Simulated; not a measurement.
```
CELL_PARAMETERS angstrom
4.01245 0.00000 0.00000
0.00000 4.01245 0.00000
0.00000 0.00000 4.01245
ATOMIC_POSITIONS crystal
Sc 0.00000 0.00000 0.00000
F 0.00000 0.00000 0.50000
F 0.00000 0.50000 0.00000
F 0.50000 0.00000 0.00000
```

Space group Pm-3m; computed pressure about 4 GPa in this cell.

Computed with an electronic-structure code, Kohn-Sham DFT of a periodic cell, PBE, built-in PAW.

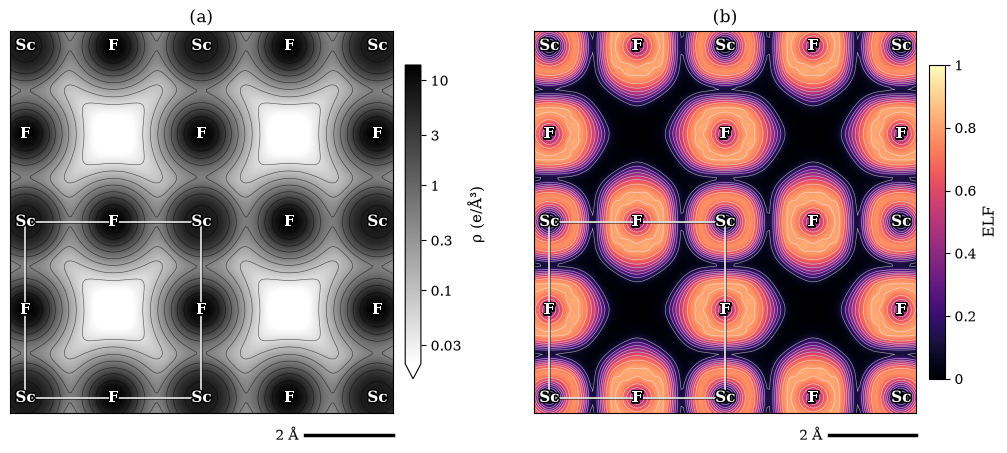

ScF₃. (a) valence charge density (pseudo); (b) electron localisation function on the (100) plane of the conventional cell.

In a PAW calculation such maps are meaningful between the atoms, not at the nuclei.

### What do the fields say about this system?

- The plane passes through Sc and F nuclei.
- Sc–F (2.01 Å): ρ is about 0.55 e/Å³ halfway; the ELF peaks at about 0.80 in the valence shell of F, 0.6 Å from its nucleus, and drops to about 0.10 between the two atoms: no shared electron pair shows on this line.
- Between the atoms the lowest density in this plane is 0.009 e/Å³.
- The features right at Sc lie inside the PAW spheres, where the map follows smoothed inner orbitals and isn't to be read closely.

### Does the calculation make it a metal, or give it a gap?

It is gapped, with a Kohn–Sham gap of 6.4 eV on the k-point mesh, an upper bound to the gap of this method.

The PBE single point behind this (4 atoms in its input) took 0.76 s of wall time on 2 threads of Arm Neoverse V1, with a peak memory of 0.29 GiB. Launch command: `dft run input.yaml --threads 2 --pin off --max-ram 5120MiB --backend cpu --events-out ev --progress --plain --runs-dir out`. The host was shared, so the time is rough. The program was a development build.
